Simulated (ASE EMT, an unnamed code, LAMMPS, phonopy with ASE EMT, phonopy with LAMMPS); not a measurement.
## AlCu (Pm-3m): interatomic potentials against DFT phonons

Aim: how well do published interatomic potentials give the phonons of AlCu (Pm-3m)?

Main program and level: unnamed code; DFT LDA, scalar-relativistic, plane waves, PAW (first level).

### Step 1. Set-up

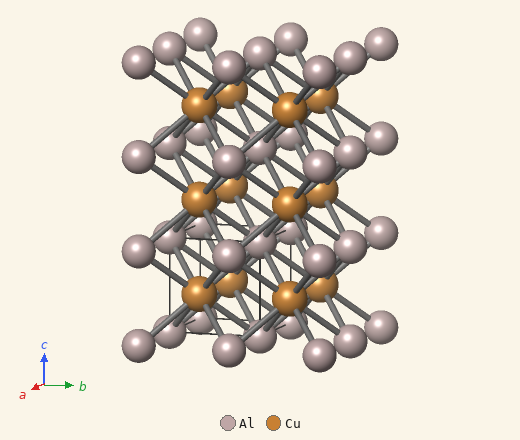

The cell as given, slightly off an axis (aluminium light grey, copper orange). 2×2×3 cells are drawn. Some periodic images of atoms are drawn too.

### Step 2. A first look

A cheap run with smearing and empty bands tells whether the crystal has a gap, which sets the smearing width and the k meshes later on.

The input, input.yaml:

```yaml
crystal:
  lattice:
    - [2.997509, 0.0, 0.0]
    - [0.0, 2.997509, 0.0]
    - [0.0, 0.0, 2.997509]
  atoms:
    - { symbol: Al, position: [0.0, 0.0, 0.0] }
    - { symbol: Cu, position: [0.5, 0.5, 0.5] }
kpoints:
  mp_grid: { grid: [6, 6, 6] }
hamiltonian:
  xc: lda
scf:
  occupations: { method: gaussian, width: 0.1 }
output:
  forces: true
  stress: true
  eigenvalues: true
```

The run is started by

```bash
$ dft run input.yaml --threads 2 --pin off --max-ram 5120MiB --backend cpu --events-out ev --progress --plain --runs-dir out
```

Numbers of over 12 decimals in the logs are rounded to 6 here.

The log of the run:

```text
Engine: dft, aarch64-unknown-linux-gnu
Pseudopotentials: kind: paw
Pseudopotential: Al, paw, valence charge 3, recommended cutoff 420 eV (normal), Al.paw
Pseudopotential: Cu, paw, valence charge 19, recommended cutoff 420 eV (normal), Cu.paw
Functional definition: SPW92
  exchange = slater_x
  correlation = pw_c
Crystal: 2 atoms, lattice volume = 26.933 Å³
Basis set: ecut = 420 eV, 515 PW (Γ)
Bands: 15, of which v1, the nominal top of the filled ones, is band 11 counted from 1 (10 counted from 0)
Symmetry: 48 space group operations
Space group: Pm-3m (ITA 221), of the structure as read, at distance tolerance 3.0e-5 Å
k-points: 20 of 216
Non-local potential: Al, projectors of the file, l = 0: 2, l = 1: 2, l = 2: 1
Non-local potential: Cu, projectors of the file, l = 0: 3, l = 1: 2, l = 2: 3, l = 3: 1
PAW form: soft (Blöchl's): semilocal exchange-correlation on the pseudo side does not see the compensation charge
[...]
E_ewald      = -2741.138471
  E_core_change = 0.505377  (= ΣΔE_core)
  E_smearing   = -0.007088  (= −TS)
  E_closure    = -0.000000  (closes the sum)
  Σ components = -7068.885008   (vs F -7068.885008, Δ=0.00e0)
--- Forces (eV/Å), atoms counted from 1 ---
  atom   1  Al    -0.00000000    -0.00000000    -0.00000000
  atom   2  Cu     0.00000000    -0.00000000    -0.00000000
  max |Σ_I F_I| component: 5.04e-29 eV/Å
--- Stress (GPa, compression-positive) ---
       -7.727831      -0.000000       0.000000
        0.000000      -7.727831       0.000000
        0.000000       0.000000      -7.727831
  P = ⅓ Tr σ = -7.7278 GPa (-77.278 kbar)
--- Band table (eV; the first three rows and the last of 20) ---
  k-point 0: bands = [... 7 lower, 8.8968, 8.8968, 8.8968, 16.5403, 16.5403, 16.5403, 19.1455, 19.1455]
  k-point 1: bands = [... 7 lower, 8.7773, 8.7773, 8.9102, 13.3877, 17.0948, 17.0948, 19.3033, 21.1336]
  k-point 2: bands = [... 7 lower, 8.5583, 8.5583, 8.9373, 10.3799, 18.6284, 18.6284, 19.7136, 22.5486]
  k-point 19: bands = [... 7 lower, 9.3033, 9.3033, 13.5142, 13.5142, 13.5142, 14.4336, 15.0026, 15.0026]
[key lines of the parts left out:]
SCF converged after 6 iterations
Free energy (F): -7068.885008 eV
Fermi energy:    12.792204 eV
```

Run time: 0.42 s. Hardware: 2 threads of Arm Neoverse V2, shared host; peak memory 0.25 GiB; 0.69 s of CPU time.

Numbers from this step:

```yaml
pressure: -7.728 GPa
volume_per_atom: 13.47 Å³
gap_on_the_k_mesh: 0 eV
```

No gap opens on this mesh, so smearing is kept; the start stands at -7.7 GPa.

### Step 3. Relaxation

Harmonic phonons need atoms free of forces, and the cell at zero pressure is wanted, so the reference level first brings cell and atoms to rest.

input.yaml, the sections that differ from step 2:

```yaml
kpoints:
  mp_grid: { grid: [12, 12, 12] }
relax:
  adjacent_minimum: "off"
  f_tol: 0.005
  max_steps: 80
  cell: { stress_tol: 0.05 }
# crystal, hamiltonian, scf, output: as in step 2
```

The log of the run:

```text
[...]
Crystal: 2 atoms, lattice volume = 26.933 Å³
Basis set: ecut = 420 eV, 515 PW (Γ)
Bands: 15, of which v1, the nominal top of the filled ones, is band 11 counted from 1 (10 counted from 0)
Symmetry: 48 space group operations
[...]
k-points: 84 of 1728
[...]
SCF iter   1: F=—  HF=-7068.886625 eV  |F-HF|=—  |Δ(HF+E_count)|=         —  Δρ=1.57e-2  dr2=2.72e-2  ethr=1.77e-3  ⟨swp⟩=4.4  Hψ=5713  notcnv=0
[...]
SCF iter   6: F=-7068.879812 eV  HF=-7068.879812 eV  |F-HF|=3.18e-10  |Δ(HF+E_count)|=   1.22e-8  Δρ=2.94e-6  dr2=1.03e-9  ethr=4.55e-10  ⟨swp⟩=4.7  Hψ=4629  notcnv=0
SCF 1 converged in 6 iterations: F = -7068.879812 eV  dr2 = 1.03e-9
[...]
relax step   1: F+E_penalty+E_count = -7068.87981225 eV  Δ(F+E_penalty+E_count) = +0.000e0 eV  max|allowed force component| = 1.062e-29 eV/Å  Δτ_max = 0.0000 Å  P = -8.714 GPa  Ω = 26.933 Å³  (6 SCF iters, dr2 threshold 1.00e-7 eV, accepted)
[...]
relax step   2: F+E_penalty+E_count = -7068.93261253 eV  Δ(F+E_penalty+E_count) = -5.280e-2 eV  max|allowed force component| = 1.663e-29 eV/Å  Δτ_max = 0.0000 Å  P = -2.930 GPa  Ω = 25.533 Å³  energy of the carried Pulay correction = +6.674e-4 eV  (6 SCF iters, dr2 threshold 2.00e-7 eV, accepted)
[...]
relax step   4: F+E_penalty+E_count = -7068.93817909 eV  Δ(F+E_penalty+E_count) = -9.586e-5 eV  max|allowed force component| = 7.428e-30 eV/Å  Δτ_max = 0.0000 Å  P = +0.003 GPa  Ω = 24.968 Å³  energy of the carried Pulay correction = +9.473e-4 eV  (6 SCF iters, dr2 threshold 2.00e-7 eV, accepted)
[...]
relax step   5: F+E_penalty+E_count = -7068.93740031 eV  Δ(F+E_penalty+E_count) = +7.788e-4 eV  max|allowed force component| = 3.205e-30 eV/Å  Δτ_max = 0.0000 Å  P = -0.020 GPa  Ω = 24.968 Å³  stress off target by 2.00e-2 GPa  SCF on the basis re-selected at this cell (its energy is not comparable with the rows above)  (6 SCF iters)
basis re-selected at this cell: Δ(F+E_penalty+E_count) = +7.788e-4 eV, ΔP = -0.023 GPa vs the last step (what re-selecting the basis moved, of the pressure what is left beyond the Pulay correction that the steps carried, after the strain that the cell walked since its last selection, with what the two solves' SCF thresholds leave and, on support functions, any second-order correction that the steps lacked; it is no measure of the basis error at this ecutwfc). The dense FFT grid was sized anew with the basis: this SCF ran on 20×20×20 points, the steps before it on 24×24×24, so part of this shift can come from that change (see relax.cell in the input reference). [rest of the remark cut]
SCF converged after 6 iterations
Free energy (F): -7068.937400 eV
[...]
Internal energy: -7068.934763 eV  (E = F + TS)
E sigma→0 (E₀):  -7068.936082 eV
Entropy (-TS):   -0.002637 eV (-1.319 meV/atom)
Fermi energy:    14.027063 eV
[...]
--- Stress (GPa, compression-positive) ---
       -0.020023      -0.000000      -0.000000
       -0.000000      -0.020023      -0.000000
       -0.000000      -0.000000      -0.020023
  P = ⅓ Tr σ = -0.0200 GPa (-0.200 kbar)
--- Band table (eV; the first three rows and the last of 84) ---
  k-point 0: bands = [... 7 lower, 9.8734, 9.8734, 9.8734, 18.0123, 18.0123, 18.0123, 20.5331, 20.5331]
  k-point 1: bands = [... 7 lower, 9.8370, 9.8370, 9.8775, 16.6961, 18.1613, 18.1613, 20.5698, 21.6353]
  k-point 2: bands = [... 7 lower, 9.7406, 9.7406, 9.8887, 14.7042, 18.5964, 18.5964, 20.6779, 22.8647]
  k-point 83: bands = [... 7 lower, 10.3335, 10.3335, 14.6223, 14.6223, 14.6223, 16.2644, 16.4443, 16.4443]
--- Relaxed structure (4 steps of the walk, 4 accepted, 1 SCFs on fresh bases) ---
  F+E_penalty+E_count = -7068.93740031 eV   max|allowed force component| = 3.205e-30 eV/Å   (the final SCF, on the basis selected at the relaxed cell)
  cell:  # Å, volume = 24.9680 Å³
    - [2.922768, 0, 0]
    - [0, 2.922768, 0.0]
    - [0, 0.0, 2.922768]
  atoms:
    - { symbol: Al, position: [0, 0, 0] }
    - { symbol: Cu, position: [0.5, 0.5, 0.5] }
```

The job ended after 4.7 s (2 threads; peak memory 0.32 GiB; 8.9 s of CPU time).

Step by step:

| step | energy less that of the first step (eV) | largest force component (eV/Å) | pressure (GPa) | volume (Å³) |
| --- | --- | --- | --- | --- |
| 1 | 0.0000 | 0.0000 | -8.71 | 26.93 |
| 2 | -0.0528 | 0.0000 | -2.93 | 25.53 |
| 3 | -0.0583 | 0.0000 | 0.50 | 24.88 |
| 4 | -0.0584 | 0.0000 | 0.00 | 24.97 |
| 5* | -0.0576 | 0.0000 | -0.02 | 24.97 |

Relaxation steps marked * repeat the geometry before them on a plane-wave basis chosen anew for their cell, so energy and pressure can jump there.

The run keeps the 48 symmetry operations that it works with, so distortions that break them were not tested.

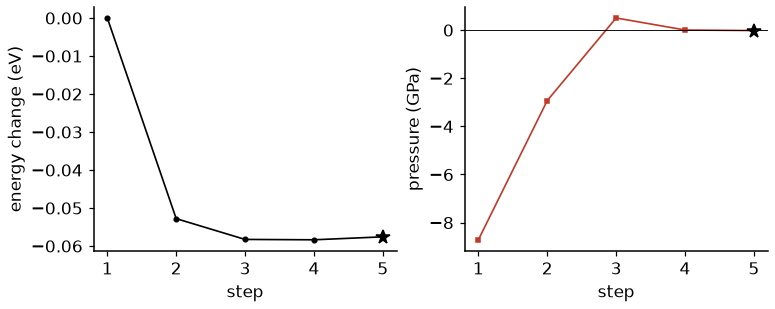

Energy and pressure along the relaxation. Stars mark steps on a basis chosen anew.

| conventional cell, symmetrised | before | after | change |
| --- | --- | --- | --- |
| a (Å) | 2.998 | 2.923 | -2.5 % |
| b (Å) | 2.998 | 2.923 | -2.5 % |
| c (Å) | 2.998 | 2.923 | -2.5 % |
| volume (Å³/atom) | 13.47 | 12.48 | -7.3 % |

The relaxed structure:

```xyz
2
Lattice="2.9228 0.0000 0.0000 0.0000 2.9228 0.0000 0.0000 0.0000 2.9228" Properties=species:S:1:pos:R:3 pbc="T T T"
Al    0.0000    0.0000    0.0000
Cu    1.4614    1.4614    1.4614
```

Worked out from the results:

| Quantity | Value |
| --- | --- |
| pressure | -0.02002 GPa |
| volume per atom | 12.48 Å³ |

### Step 4. Tight relaxation

Linear response wants forces and stress near zero, so the relaxation is tightened. Mesh or smearing change with it, which can move the cell a little.

The input, input.yaml:

```yaml
crystal:
  lattice:
    - [2.9227677523, 0.0, 0.0]
    - [0.0, 2.9227677523, 0.0]
    - [0.0, 0.0, 2.9227677523]
  atoms:
    - { symbol: Al, position: [0.0, 0.0, 0.0] }
    - { symbol: Cu, position: [0.5, 0.5, 0.5] }
kpoints:
  mp_grid: { grid: [12, 12, 12] }
hamiltonian:
  xc: lda
scf:
  occupations: { method: methfessel_paxton, width: 0.15 }
output:
  forces: true
  stress: true
  eigenvalues: true
  write_density: true
  write_potential: true
  elf: true
  volumetric_format: npy
relax:
  adjacent_minimum: "off"
  f_tol: 0.001
  max_steps: 60
  cell: { stress_tol: 0.01 }
```

The log of the run:

```text
[...]
Crystal: 2 atoms, lattice volume = 24.968 Å³
Basis set: ecut = 420 eV, 461 PW (Γ)
Bands: 15, of which v1, the nominal top of the filled ones, is band 11 counted from 1 (10 counted from 0)
Symmetry: 48 space group operations
[...]
k-points: 84 of 1728
[...]
SCF iter   1: F=—  HF=-7068.944612 eV  |F-HF|=—  |Δ(HF+E_count)|=         —  Δρ=1.82e-2  dr2=3.51e-2  ethr=1.77e-3  ⟨swp⟩=4.2  Hψ=5647  notcnv=0
[...]
SCF iter   6: F=-7068.936181 eV  HF=-7068.936181 eV  |F-HF|=2.85e-9  |Δ(HF+E_count)|=   3.07e-7  S|Δr|=    0.00e0  Δρ=1.02e-5  dr2=1.20e-8  ethr=4.55e-10  ⟨swp⟩=6.2  Hψ=7221  notcnv=0
SCF 1 converged in 6 iterations: F = -7068.936181 eV  dr2 = 1.20e-8
[...]
relax step   1: F+E_penalty+E_count = -7068.93618084 eV  Δ(F+E_penalty+E_count) = +0.000e0 eV  max|allowed force component| = 4.306e-30 eV/Å  Δτ_max = 0.0000 Å  P = -0.040 GPa  Ω = 24.968 Å³  (6 SCF iters, dr2 threshold 1.00e-7 eV, accepted)
[...]
relax step   2: F+E_penalty+E_count = -7068.93618409 eV  Δ(F+E_penalty+E_count) = -3.242e-6 eV  max|allowed force component| = 3.767e-29 eV/Å  Δτ_max = 0.0000 Å  P = -0.016 GPa  Ω = 24.964 Å³  energy of the carried Pulay correction = +2.483e-6 eV  (4 SCF iters, dr2 threshold 3.98e-9 eV, accepted)
[...]
relax step   4: F+E_penalty+E_count = -7068.93618584 eV  Δ(F+E_penalty+E_count) = -2.865e-10 eV  max|allowed force component| = 4.421e-30 eV/Å  Δτ_max = 0.0000 Å  P = +0.000 GPa  Ω = 24.961 Å³  stress off target by 1.31e-5 GPa  SCF on the basis re-selected at this cell (its energy is not comparable with the rows above)  (5 SCF iters)
basis re-selected at this cell: Δ(F+E_penalty+E_count) = -2.865e-10 eV, ΔP = -0.000 GPa vs the last step (what re-selecting the basis moved, of the pressure what is left beyond the Pulay correction that the steps carried, after the strain that the cell walked since its last selection, with what the two solves' SCF thresholds leave and, on support functions, any second-order correction that the steps lacked; it is no  [...]
SCF converged after 5 iterations
Stability not checked: this state was not tested for a lower state beside it, because cold or Methfessel-Paxton smearing, or corrected tetrahedra, fill the levels in a way that the test cannot read (fill_not_monotonic; see scf.lower_state_search)
Free energy (F): -7068.936186 eV
[...]
Internal energy: -7068.935995 eV  (E = F + TS)
E sigma→0 (E₀):  -7068.936138 eV
Entropy (-TS):   -0.000191 eV (-0.095 meV/atom)
Fermi energy:    14.031733 eV
[...]
--- Stress (GPa, compression-positive) ---
        0.000013       0.000000       0.000000
        0.000000       0.000013       0.000000
        0.000000       0.000000       0.000013
  P = ⅓ Tr σ = 0.0000 GPa (0.000 kbar)
--- Band table (eV; the first three rows and the last of 84) ---
  k-point 0: bands = [... 7 lower, 9.8774, 9.8774, 9.8774, 18.0180, 18.0180, 18.0180, 20.5385, 20.5385]
  k-point 1: bands = [... 7 lower, 9.8409, 9.8409, 9.8814, 16.7015, 18.1671, 18.1671, 20.5752, 21.6411]
  k-point 2: bands = [... 7 lower, 9.7446, 9.7446, 9.8926, 14.7094, 18.6023, 18.6023, 20.6833, 22.8713]
  k-point 83: bands = [... 7 lower, 10.3378, 10.3378, 14.6268, 14.6268, 14.6268, 16.2712, 16.4498, 16.4498]
--- Relaxed structure (3 steps of the walk, 3 accepted, 1 SCFs on fresh bases) ---
[...]
cell:  # Å, volume = 24.9607 Å³
    - [2.922486, 0, 0.0]
    - [0, 2.922486, 0]
    - [0.0, 0, 2.922486]
  atoms:
    - { symbol: Al, position: [0, 0, 0] }
    - { symbol: Cu, position: [0.5, 0.5, 0.5] }
```

The job ended after 3.5 s (2 threads; peak memory 0.31 GiB).

Little changed from the start: no atom moved by 0.005 Å and no cell edge by 0.1 %.

Worked out from the results:

```yaml
pressure: 1.31e-5 GPa
```

The pressure is down to 1.3e-5 GPa, small enough for phonons.

### Step 5. Linear response in the unnamed code

Linear response needs no supercell and no finite shift, so it serves as the reference.

The input, input.yaml:

```yaml
crystal:
  lattice:
    - [2.922485852, 0.0, 0.0]
    - [0.0, 2.922485852, 0.0]
    - [0.0, 0.0, 2.922485852]
  atoms:
    - { symbol: Al, position: [0.0, 0.0, 0.0] }
    - { symbol: Cu, position: [0.5, 0.5, 0.5] }
kpoints:
  mp_grid: { grid: [12, 12, 12] }
hamiltonian:
  xc: lda
scf:
  occupations: { method: fermi_dirac, width: 0.1 }
output:
  eigenvalues: true
phonons:
  method: dfpt
  qmesh: [3, 3, 3]
  temperatures: { t_max: 1000, t_step: 50 }
  qpath:
    path:
      - [[0.0, 0.0, 0.0], [0.0, 0.5, 0.0], [0.5, 0.5, 0.0], [0.0, 0.0, 0.0], [0.5, 0.5, 0.5], [0.0, 0.5, 0.0]]
      - [[0.5, 0.5, 0.5], [0.5, 0.5, 0.0]]
    npoints: 12
```

The log of the run:

```text
[...]
Crystal: 2 atoms, lattice volume = 24.961 Å³
Basis set: ecut = 420 eV, 461 PW (Γ), exchange–correlation on 40×40×40 points (8 copies of the dense FFT grid, shifted against one another)
Bands: 15, of which v1, the nominal top of the filled ones, is band 11 counted from 1 (10 counted from 0)
Symmetry: 48 space group operations
k-points: 84 of 1728
[...]
SCF iter   1: F=—  HF=-7068.952650 eV  |F-HF|=—  |Δ(HF+E_count)|=         —  Δρ=1.79e-2  dr2=3.43e-2  ethr=1.77e-3  ⟨swp⟩=4.3  Hψ=5694  notcnv=0
[...]
SCF iter   8: F=-7068.944468 eV  HF=-7068.944468 eV  |F-HF|=5.46e-12  |Δ(HF+E_count)|=  1.09e-11  Δρ=5.88e-8  dr2=2.75e-13  ethr=1.00e-12  ⟨swp⟩=4.9  Hψ=4799  notcnv=0
SCF 1 converged in 8 iterations: F = -7068.944468 eV  dr2 = 2.75e-13
[...]
SCF iter   1: F=—  HF=-7068.944468 eV  |F-HF|=—  |Δ(HF+E_count)|=         —  Δρ=6.35e-8  dr2=4.00e-13  ethr=2.05e-9  ⟨swp⟩=3.7  Hψ=9839  notcnv=0
eigensolver tolerance schedule: the retry pair's looser diagonalisation over-reported the residual by 1127593.68 of it (diagonalisation noise at 2.93 of the residual, at the tolerance the schedule requests for it); recorded, not acted on — ethr = c·dr2/N_el stays at c = 1.0e-1
[...]
SCF iter   6: F=-7068.944468 eV  HF=-7068.944468 eV  |F-HF|=9.09e-13  |Δ(HF+E_count)|=  9.09e-13  Δρ=8.14e-10  dr2=8.63e-17  ethr=1.00e-12  ⟨swp⟩=1.0  Hψ=2856  notcnv=0
SCF 2 converged in 6 iterations: F = -7068.944468 eV  dr2 = 8.63e-17
phonons: the bands overlap, so this run is a metal and interpolates without the dipole-dipole term. If the crystal is really an insulator or semiconductor, its LO-TO splitting is missing
NSCF: frozen V_eff on 84 k-points
[...]
DFPT response loops at q = (0, 0, 0) (fractional): preconditioner auto → Kerker (q_TF=auto, 2.671 Å⁻¹) (partly filled bands, converged f_vac=0.000); β = 1.00, the filter's whole step (`scf.mixing.beta` (0.50) is not read by the response loops under this deck's `scf.mixing.preconditioner`; to damp them name `kerker` or `kerker_dos`, under which they read `scf.mixing.beta`, and type it under 1.00, their step now; both keys bind the ground state too); Broyden in place of MSR1
[...]
SCF converged after 8 iterations
Free energy (F): -7068.944468 eV
[...]
Internal energy: -7068.927540 eV  (E = F + TS)
E sigma→0 (E₀):  -7068.936004 eV
Entropy (-TS):   -0.016928 eV (-8.464 meV/atom)
Fermi energy:    14.021711 eV
[...]
--- Band table (eV; the first three rows and the last of 84) ---
  k-point 0: bands = [... 7 lower, 9.8780, 9.8780, 9.8780, 18.0185, 18.0185, 18.0185, 20.5391, 20.5391]
  k-point 1: bands = [... 7 lower, 9.8416, 9.8416, 9.8821, 16.7020, 18.1676, 18.1676, 20.5758, 21.6417]
  k-point 2: bands = [... 7 lower, 9.7452, 9.7452, 9.8933, 14.7098, 18.6028, 18.6028, 20.6839, 22.8719]
  k-point 83: bands = [... 7 lower, 10.3378, 10.3378, 14.6260, 14.6260, 14.6260, 16.2736, 16.4512, 16.4512]
--- Phonons (Γ-DFPT): 2 representative perturbations + reference (Σ response iterations 7) ---
  ASR residual: 6.947e-5 → 0.000e0 eV/Å²; symmetrization residual: 4.654e-6 eV/Å²
  ASR residual per site (eV/Å²): 2.50e-6 6.95e-5
  Γ frequencies (cm⁻¹): 0.00 0.00 0.00 258.57 258.57 258.57
--- Phonons (arbitrary-q DFPT): 4 irreducible q on the 3×3×3 mesh ---
  q = [0.0000, 0.0000, 0.0000] (star 1, of the zone-centre solve; hermiticity 2.00e-6, symmetrization 8.32e-12): -0.00 -0.00 0.00 258.57 258.57 258.57
  q = [0.0000, 0.0000, 0.3333] (star 6, 4 solved perturbations in 1848 linear systems a pass and spin channel, the states on 588 of 1728 k-point pairs; hermiticity 5.44e-7, symmetrization 4.43e-11): 114.28 114.28 139.91 241.38 241.38 316.91
[...]
q = [0.3333, 0.3333, 0.3333] (star 8, 2 solved perturbations on 936 of 1728 k-point pairs; hermiticity 3.54e-7, symmetrization 1.98e-12): 90.88 90.88 114.16 288.19 288.19 311.88
  sum rule: each row above includes the acoustic sum rule's correction from the zone centre's row sums; it moved no ω² by more than (0.55 cm⁻¹)²
  mesh force constants: q→R imaginary residual 0.00e0; ASR residual 6.947e-5 → 0.000e0 eV/Å²; symmetrization residual 7.105e-15 eV/Å²
  interpolated dispersion: 74 rows × 6 modes
  density of states and harmonic sums: on the 21×21×21 q-mesh, interpolated from the force constants of a 3×3×3 supercell (no non-analytic term)
  largest difference from the sums on the solved wave vectors: F 1.23e-1 eV, S 1.65e-4 and C_V 4.15e-5 eV/K
  zero-point energy: 0.072053 eV/cell   skipped modes (ω ≤ 0): 29, of them read as no rigid motion or as one in doubt: 26 (7.386e-2 modes/cell left out, lowest -38.59 cm⁻¹)   left out of the sums: 1.24e-2 of the cell's modes: C_V's classical limit lies that fraction below 3 k_B per atom; for a crystal, a wire or a layer, F and S can be off by more, and a phonons.interpolated_qmesh denser along its periods is the remedy for the sampling
```

Wall time 98 s (2 threads); peak memory 1.2 GiB; 3.2 min of CPU time.

Numbers from this step:

- sum-rule residual before enforcement: 6.95e-5 eV/Å²
- lowest frequency on the path: -38.08 cm⁻¹
- share of modes beyond 3i cm⁻¹ on the dense interpolated mesh: 0.0117
- highest optical zone-centre mode (no LO-TO term): 258.6 cm⁻¹
- lowest optical zone-centre mode: 258.6 cm⁻¹
- lowest mode on the q mesh (acoustic ones at the zone centre apart): -10.69 cm⁻¹

Frequencies (cm⁻¹) at each irreducible wavevector; negative means imaginary. Frequencies by wavevector:

| q (fractions) | star | mode 1 | mode 2 | mode 3 | mode 4 | mode 5 | mode 6 |
| --- | --- | --- | --- | --- | --- | --- | --- |
| 0 0 0 | 1 | 0 | 0 | 0 | 258.6 | 258.6 | 258.6 |
| 0 0 0.3333 | 6 | 114.3 | 114.3 | 139.9 | 241.4 | 241.4 | 316.9 |
| 0 0.3333 0.3333 | 12 | -10.69 | 133.7 | 144.9 | 240.9 | 310.1 | 313.6 |
| 0.3333 0.3333 0.3333 | 8 | 90.88 | 90.88 | 114.2 | 288.2 | 288.2 | 311.9 |

No LO-TO term; unit eigenvectors of the mass-weighted matrix. The modes at Γ (shares of kinetic energy by element, %):

| mode | frequency (cm⁻¹) | symmetry | Al % | Cu % |
| --- | --- | --- | --- | --- |
| 1 | 0.0 | T1u | 30 | 70 |
| 2 | 0.0 | T1u | 30 | 70 |
| 3 | 0.0 | T1u | 30 | 70 |
| 4 | 258.6 | T1u | 70 | 30 |
| 5 | 258.6 | T1u | 70 | 30 |
| 6 | 258.6 | T1u | 70 | 30 |

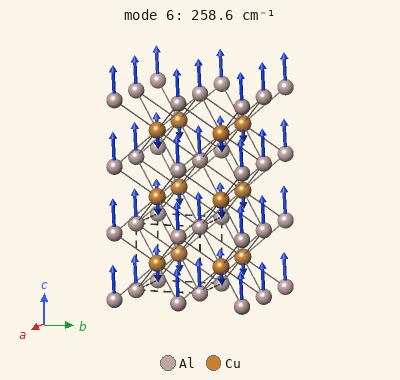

Displacement patterns of mode 6 at Γ; arrows are exaggerated. 2×2×3 cells are drawn. Some periodic images of atoms are drawn too.

The lowest mode on the 3×3×3 mesh, acoustic ones at Γ apart, is imaginary, 11i cm⁻¹.

[end of part 1 of 5]

[Host names and launcher messages were left out of these logs when they were recorded.]

[Logs are printed without paths, hosts, clocks, repeated set-up lines and the standing remarks that a program may print on its own settings, such as how far it seeks lower states.]

[Hosts, paths, dates, database ids (printed as entryN), source tags and the programs' standing remarks are cut or masked in the printed files.]
